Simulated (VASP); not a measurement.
# LaBi: the relaxed cell at several levels

Which functional gives the lattice of LaBi as experiment finds it, and is a dearer one worth its cost? The levels: LDA, PBEsol, r2SCAN, r2SCAN + rVV10, optB86b-vdW, SCAN and optB88-vdW. LASPH is on for some levels and off for others; the table marks which. The start is a cell from a database of measured crystal structures.

Main program and level: VASP 6.6.1; LDA; plane waves and PAW (La, Bi_d), in the first sound run; inputs show where later runs differ.

The database entry behind the starting cell differs from later determinations by our own check (about 0.2 % short), so it need not match the best structure at ambient conditions.

**1. Starting point**

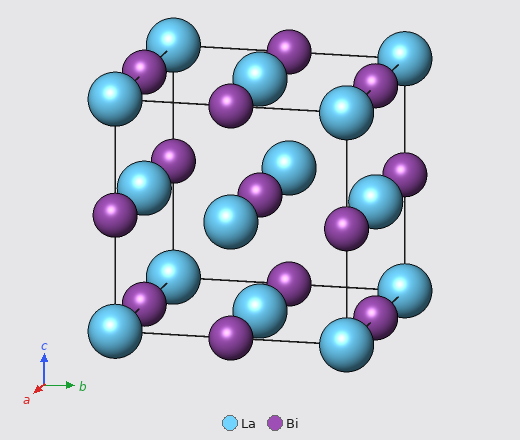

Start, viewed slightly off an axis; lanthanum blue, bismuth purple. This picture shows the conventional cell, with its axes. Some periodic images of atoms are drawn too.

**2. Relaxation with LDA**

The start need not lie at this functional's minimum. ISIF = 3 frees volume, shape and positions, and EDIFFG sets the threshold on forces and stress at which the search stops. LDA, the lowest rung, knows the local density alone.

The input, INCAR:

```
SYSTEM = LaBi
PREC = Accurate
ENCUT = 520
EDIFF = 1E-06
NELM = 100
ISMEAR = -1
SIGMA = 0.05
LREAL = .FALSE.
ALGO = Normal
GGA = CA
NBANDS = 19
LORBIT = 11
LWAVE = .FALSE.
LCHARG = .FALSE.
KPAR = 2
IBRION = 2
NSW = 60
ISIF = 3
EDIFFG = -0.01
```

The input, POSCAR:

```
LaBi
1.0
    0.0000000000      3.2825000000      3.2825000000
    3.2825000000      0.0000000000      3.2825000000
    3.2825000000      3.2825000000      0.0000000000
La Bi
1 1
Direct
    0.0000000000      0.0000000000      0.0000000000
    0.5000000000      0.5000000000      0.5000000000
```

The input, KPOINTS:

```
Automatic mesh
0
Gamma
7 7 7
0 0 0
```

The projector-augmented-wave data sets are La and Bi_d (PBE family, release 64).

On the command line:

```
> mpirun -np 2 vasp_std
```

The program printed:

```text
[banner, memory and clock lines left out]
running    2 mpi-ranks, on    1 nodes
 distrk:  each k-point on    1 cores,    2 groups
 distr:  one band on    1 cores,    1 groups

 POSCAR found type information on POSCAR LaBi
 POSCAR found :  2 types and       2 ions
|                                                                             |
|               ----> ADVICE to this user running VASP <----                  |
|                                                                             |
|     You enforced a specific xc type in the INCAR file but a different       |
|     [... a line on the potential file left out ...]
|     I HOPE YOU KNOW WHAT YOU ARE DOING!                                     |
|                                                                             |

 LDA part: xc-table for (Slater(with rela. corr.)+CA(PZ))
 , standard interpolation
 POSCAR, INCAR and KPOINTS ok, starting setup
 FFT: planning ... GRIDC
 FFT: planning ... GRID_SOFT
 FFT: planning ... GRID
 WAVECAR not read
 entering main loop
       N       E                     dE             d eps       ncg     rms          rms(c)
DAV:   1     0.274768024841E+03    0.27477E+03   -0.11589E+04   760   0.195E+03
DAV:   2     0.178332276726E+02   -0.25693E+03   -0.25033E+03   968   0.362E+02
DAV:   3    -0.104959309135E+02   -0.28329E+02   -0.27841E+02  1014   0.164E+02
DAV:   4    -0.123953561232E+02   -0.18994E+01   -0.16864E+01  1434   0.344E+01
DAV:   5    -0.124699728415E+02   -0.74617E-01   -0.74583E-01  1128   0.534E+00    0.300E+00
DAV:   6    -0.123822487017E+02    0.87724E-01   -0.18562E-01  1493   0.369E+00    0.161E+00
DAV:   7    -0.123461849863E+02    0.36064E-01   -0.77540E-02  1176   0.291E+00    0.384E-01
DAV:   8    -0.123458954596E+02    0.28953E-03   -0.22695E-03  1317   0.414E-01    0.175E-01
DAV:   9    -0.123457954309E+02    0.10003E-03   -0.54166E-04  1176   0.243E-01    0.162E-02
DAV:  10    -0.123457992767E+02   -0.38458E-05   -0.35752E-05  1314   0.608E-02    0.934E-03
DAV:  11    -0.123458006447E+02   -0.13680E-05   -0.29839E-06   992   0.126E-02    0.117E-03
DAV:  12    -0.123458006715E+02   -0.26752E-07   -0.29379E-07   832   0.658E-03
   1 F= -.12345801E+02 E0= -.12344463E+02  d E =-.123458E+02
 curvature:   0.00 expect dE= 0.000E+00 dE for cont linesearch  0.000E+00
 trial: gam= 0.00000 g(F)=  0.471E-58 g(S)=  0.304E-01 ort = 0.000E+00 (trialstep = 0.100E+01)
 search vector abs. value=  0.304E-01
 bond charge predicted
       N       E                     dE             d eps       ncg     rms          rms(c)
DAV:   1    -0.129469430809E+02   -0.60114E+00   -0.16752E+01  1075   0.494E+01    0.396E+00
DAV:   2    -0.124365635320E+02    0.51038E+00   -0.12879E+00  1077   0.161E+01    0.155E+00
DAV:   3    -0.123476778357E+02    0.88886E-01   -0.43280E-01  1143   0.787E+00    0.182E-01
DAV:   4    -0.123490714992E+02   -0.13937E-02   -0.22683E-02  1267   0.147E+00    0.134E-01
DAV:   5    -0.123495506704E+02   -0.47917E-03   -0.43295E-03  1207   0.510E-01    0.677E-02
DAV:   6    -0.123497252768E+02   -0.17461E-03   -0.94456E-04  1367   0.227E-01    0.377E-02
DAV:   7    -0.123497463348E+02   -0.21058E-04   -0.25277E-04  1276   0.133E-01    0.159E-02
DAV:   8    -0.123497337102E+02    0.12625E-04   -0.60240E-05  1253   0.574E-02    0.492E-03
DAV:   9    -0.123497334065E+02    0.30376E-06   -0.62472E-06  1277   0.206E-02
   2 F= -.12349733E+02 E0= -.12348252E+02  d E =-.393274E-02
 trial-energy change:   -0.003933  1 .order   -0.003425   -0.030446    0.023596
 step:   0.5771(harm=  0.5634)  dis= 0.00000  next Energy=   -12.354684 (dE=-0.888E-02)
 bond charge predicted
       N       E                     dE             d eps       ncg     rms          rms(c)
DAV:   1    -0.124619449860E+02   -0.11221E+00   -0.31139E+00  1081   0.223E+01    0.167E+00
DAV:   2    -0.123699145302E+02    0.92030E-01   -0.22925E-01  1131   0.666E+00    0.627E-01
DAV:   3    -0.123546463342E+02    0.15268E-01   -0.71152E-02  1143   0.334E+00    0.690E-02
DAV:   4    -0.123547514470E+02   -0.10511E-03   -0.26159E-03  1235   0.492E-01    0.622E-02
DAV:   5    -0.123548096393E+02   -0.58192E-04   -0.27523E-04  1278   0.113E-01    0.564E-02
DAV:   6    -0.123547526271E+02    0.57012E-04   -0.28065E-04  1273   0.136E-01    0.223E-02
DAV:   7    -0.123547378412E+02    0.14786E-04   -0.13644E-04  1409   0.105E-01    0.978E-03
DAV:   8    -0.123547340998E+02    0.37414E-05   -0.19969E-05  1244   0.372E-02    0.257E-03
DAV:   9    -0.123547343567E+02   -0.25689E-06   -0.35056E-06  1014   0.121E-02
   3 F= -.12354734E+02 E0= -.12353346E+02  d E =-.893369E-02
 curvature:  -0.28 expect dE=-0.133E-05 dE for cont linesearch -0.133E-05
 trial: gam= 0.00000 g(F)=  0.462E-60 g(S)=  0.473E-05 ort =-0.379E-03 (trialstep = 0.915E+00)
 search vector abs. value=  0.473E-05
 reached required accuracy - stopping structural energy minimisation
```

Elapsed: 28 s, on 2 MPI ranks of AMD EPYC 9R45, shared host; peak memory 0.37 GiB; 54 s of CPU time.

The logs omit lines about the potential files and the build; timing stands in the text.

Parts of OUTCAR (step 2):

```text
ion  position               nearest neighbor table
   1  0.000  0.000  0.000-   2 3.28   2 3.28   2 3.28   2 3.28   2 3.28   2 3.28
   2  0.500  0.500  0.500-   1 3.28   1 3.28   1 3.28   1 3.28   1 3.28   1 3.28

  LATTYP: Found a face centered cubic cell.
 ALAT       =     6.5650000000

 Subroutine GETGRP returns: Found 48 space group operations
 (whereof 48 operations were pure point group operations)

The static configuration has the point symmetry O_h .

 Found     20 irreducible k-points:

   k-points           NKPTS =     20   k-points in BZ     NKDIM =     20   number of bands    NBANDS=     19

   dimension x,y,z NGX =    36 NGY =   36 NGZ =   36
   dimension x,y,z NGXF=    72 NGYF=   72 NGZF=   72

   ENCUT  =  520.0 eV  38.22 Ry    6.18 a.u.   8.63  8.63  8.63*2*pi/ulx,y,z

   NELECT =      26.0000    total number of electrons

 k-points in reciprocal lattice and weights: Automatic mesh
   0.00000000  0.00000000  0.00000000       0.003
   0.14285714  0.00000000  0.00000000       0.023
   0.28571429  0.00000000  0.00000000       0.023
   0.42857143  0.00000000  0.00000000       0.023
   0.14285714  0.14285714  0.00000000       0.017
   0.28571429  0.14285714  0.00000000       0.070
   0.42857143  0.14285714  0.00000000       0.070
  -0.42857143  0.14285714  0.00000000       0.070
  -0.28571429  0.14285714  0.00000000       0.070
[...]
-0.42857143  0.42857143  0.14285714       0.070
  -0.28571429  0.42857143  0.14285714       0.070

 average (electrostatic) potential at core
       1 -96.9041       2-102.5332

 E-fermi :   6.8921

 k-point     1 :       0.0000    0.0000    0.0000
  band No.  band energies     occupation
    ...
      6     -14.5671      2.00000
      7      -9.2223      2.00000
      8      -9.2223      2.00000
      9      -9.2223      2.00000
     10      -3.6279      2.00000
     11       7.2136      0.00322
     12       7.2136      0.00322
     13       7.2136      0.00322
     14       8.1522      0.00000
     15       8.1522      0.00000
    ...

 k-point     2 :       0.1429    0.0000    0.0000
  band No.  band energies     occupation
    ...
      9      -9.2137      2.00000
     10      -3.4246      2.00000
     11       6.0788      2.00000
     12       6.5920      1.99507
     13       6.5920      1.99507
     14       8.1858      0.00000
     15       8.3664      0.00000
     16       8.3664      0.00000
     17       8.9546      0.00000
     18       9.0701      0.00000
    ...

 k-point     3 :       0.2857    0.0000    0.0000
  band No.  band energies     occupation
    ...
      9      -9.1945      2.00000
     10      -2.9505      2.00000
     11       4.5990      2.00000
     12       5.7674      2.00000
     13       5.7674      2.00000
     14       8.3205      0.00000
     15       8.7324      0.00000
     16       8.7324      0.00000
     17       9.0964      0.00000
     18       9.0965      0.00000
    ...

  Total        0.0080841      0.0080841      0.0080841      0.0000000     -0.0000000      0.0000000
  in kB        0.1881560      0.1881560      0.1881560      0.0000000     -0.0000000      0.0000000
  external PRESSURE =       0.1881560 kB  Pullay stress =       0.0000000 kB

  energy-cutoff  :      520.00
  volume of cell :       68.84
      direct lattice vectors                 reciprocal lattice vectors
    -0.000000000  3.252859425  3.252859425    -0.153710915  0.153710915  0.153710915
     3.252859425  0.000000000  3.252859425     0.153710915 -0.153710915  0.153710915
     3.252859425  3.252859425 -0.000000000     0.153710915  0.153710915 -0.153710915

 POSITION                                       TOTAL-FORCE (eV/Angst)
 -----------------------------------------------------------------------------------
      0.00000      0.00000      0.00000        -0.000000     -0.000000      0.000000
      3.25286      3.25286      3.25286         0.000000      0.000000     -0.000000
 -----------------------------------------------------------------------------------
    total drift:                                0.000000      0.000000      0.000000

  FREE ENERGIE OF THE ION-ELECTRON SYSTEM (eV)
  ---------------------------------------------------
  free  energy   TOTEN  =       -12.3547343567 eV

  energy  without entropy=      -12.3519584454  energy(sigma->0) =      -12.35334640

 reached required accuracy - stopping structural energy minimisation

 total charge
# of ion       s       p       d       f       tot
--------------------------------------------------
    1        2.041   5.616   0.721   0.129   8.507
    2        1.437   1.750   9.887   0.000  13.074
--------------------------------------------------
tot          3.479   7.366  10.608   0.129  21.581

[... 3 further parts left out ...]
```

The k-mesh is coarse for a metal. The PAW data sets were made with PBE, though LDA sets exist; this is a small mismatch. The run keeps the 48 symmetry operations of its start, so it cannot find a distortion of lower symmetry.

The steps of the relaxation:

| step | energy less that of the first step (eV) | largest force (eV/Å) | pressure (GPa) | volume (Å³) |
| --- | --- | --- | --- | --- |
| 1 | 0.0000 | 0.0000 | -1.47 | 70.74 |
| 2 | -0.0039 | 0.0000 | 1.19 | 67.47 |
| 3 | -0.0089 | 0.0000 | 0.02 | 68.84 |

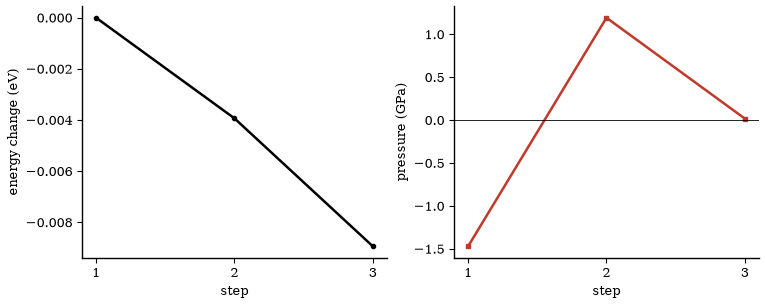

Energy and pressure along the relaxation.

| conventional cell, symmetrised | before | after | change |
| --- | --- | --- | --- |
| a (Å) | 6.565 | 6.506 | -0.9 % |
| b (Å) | 6.565 | 6.506 | -0.9 % |
| c (Å) | 6.565 | 6.506 | -0.9 % |
| volume (Å³/atom) | 35.37 | 34.42 | -2.7 % |

The relaxed structure:

```
La Bi
1.0
     0.00000    3.25286    3.25286
     3.25286    0.00000    3.25286
     3.25286    3.25286    0.00000
La Bi
1 1
Direct
  0.00000 0.00000 0.00000
  0.50000 0.50000 0.50000
```

This step gave:

```yaml
electrons: 26
bands: 19
irreducible_k_points: 20
symmetry_operations: 48
free_energy_toten: -12.35 eV
energy_at_zero_smearing: -12.35 eV
fermi_energy: 6.892 eV
pressure: 0.01882 GPa
metallic: yes
scf_cycles_over_all_ionic_steps: 30
```

It ends with forces that vanish by symmetry and a pressure of 0.02 GPa. The volume lies -2.7 % from that of the database's start, which holds the thermal and zero-point expansion of its experiment. The conventional cell has a = 6.506 Å.

[end of part 1 of 3]

[Lines on the potential files, build, host, timing and source positions are cut from VASP's logs without a mark.]

[Logs are printed without paths, hosts, clocks, repeated set-up lines and the standing remarks that a program may print on its own settings, such as how far it seeks lower states.]

[Hosts, paths, dates, database ids (printed as entryN), source tags and the programs' standing remarks are cut or masked in the printed files.]

[A measured line is paired with the nearest computed mode of its activity, which favours agreement.]

[In band tables of VASP the shares of atoms and orbitals are scaled to a sum of 1 inside the atoms' spheres.]
